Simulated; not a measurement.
The system is GdSi2Os2, space group I4/mmm.

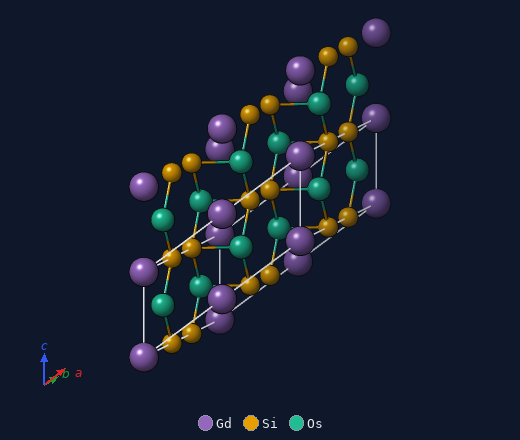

The structure (gadolinium purple, silicon orange, osmium teal). 1×1×2 cells are drawn. Some periodic images of atoms are drawn too.

Symmetry: I4/mmm, No. 139, tetragonal system. The conventional cell has a = 4.182 Å, b = 4.182 Å, c = 9.660 Å, α = 90.00°, β = 90.00°, γ = 90.00°. Nearest to Gd lie 8 Os at 3.19 Å and 10 Si at 3.22 to 3.56 Å. Nearest to Si lie 4 Os at 2.39 Å and 1 Si at 2.53 Å and 5 Gd at 3.22 to 3.56 Å. Nearest to Os lie 4 Si at 2.39 Å and 4 Os at 2.96 Å and 4 Gd at 3.19 Å. Farther neighbours are not listed.

```
Gd Si Os
1.0
    -4.18174    4.18174    9.66012
     0.00000    0.00000    9.66012
     0.00000    4.18174    0.00000
Gd Si Os
2 4 4
Direct
  0.00000 0.00000 0.00000
  0.50000 0.00000 0.00000
  0.00000 0.63107 0.00000
  0.50000 0.63107 0.00000
  0.00000 0.36893 0.00000
  0.50000 0.36893 0.00000
  0.00000 0.25000 0.50000
  0.50000 0.25000 0.50000
  0.50000 0.75000 0.50000
  0.00000 0.75000 0.50000
```

Method: PBEsol with U = 7.8 eV on Gd f; plane-wave spin-polarised DFT, collinear, default PAW files, self-consistent single point. Run with cutoff 420 eV, 8×16×16 k-mesh, Fermi-Dirac occupations, smearing width 0.1 eV, initial order antiferro q=(1/2,1/2,1/2) +-, supercell matrix ([2, 0, 0], [1, 1, 0], [1, 0, 1]), start orbitals atoms, PAW set soft 2, starting moments 7 -7 0 0 0 0 0 0 0 0 μB. Functional: PBEsol with U = 7.8 eV on Gd f. The cell is a computed entry of a database, at its computed volume; whether it is the phase that this substance takes at low temperature was not checked, so the results belong to this structure alone. The 4f shell is half filled, so it carries no orbital moment to first order.

In doubt: warnings of the run leave room for a lower electronic state, so energies may not be the lowest and differences between runs may mislead.

Question: Give the site moment at this level of theory.

By Hund's rule a half-filled 4f shell holds seven parallel spins, so Gd carries about 7 μB. Opposed moments of equal size cancel, so the cell has no net moment. Symmetry leaves 3 kinds of site among the 10 atoms, and equivalent atoms carry values of equal size. Of the site moment by atom, the largest in size is 7.07 μB, on Gd1.

Site moment by atom:

```csv
atom,site moment (μB)
Gd1,7.07
Gd2,-7.07
Si3,0.01
Si4,-0.01
Si5,0.01
Si6,-0.01
Os7,0.00
Os8,0.00
Os9,0.00
Os10,0.00
```

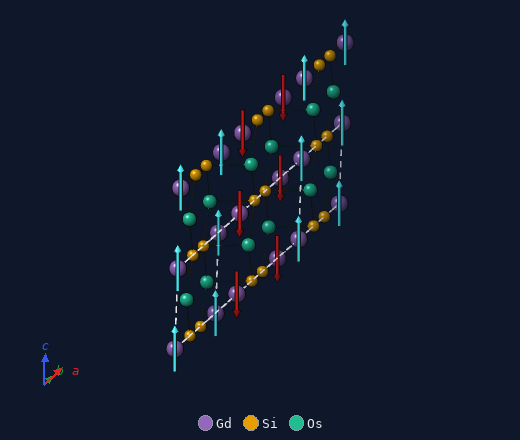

Site moment as arrows, the longest 7.07 μB. Up and down stand for the sign. Arrows give size and sign along the axis of quantisation, drawn up and down the page. The two directions have two colours. 1×1×2 cells are drawn.

Run time: 79 s on 4 threads of Arm Neoverse V2, shared host (SCF, PBEsol+U, spin-polarised, GdSi2Os2, 10 atoms, k-mesh 8×16×16, cutoff 420 eV).

[Logs and program files are shortened in this print: banners, set-up blocks, solver, clock and traceback lines can be left out without a mark of their own.]

[Logs are printed without paths, hosts, clocks, repeated set-up lines and the standing remarks that a program may print on its own settings, such as how far it seeks lower states.]

[Hosts, paths, dates, database ids (printed as entryN), source tags and the programs' standing remarks are cut or masked in the printed files.]

[Where a cell is said to come from a database of computed structures, the database is the Materials Project.]
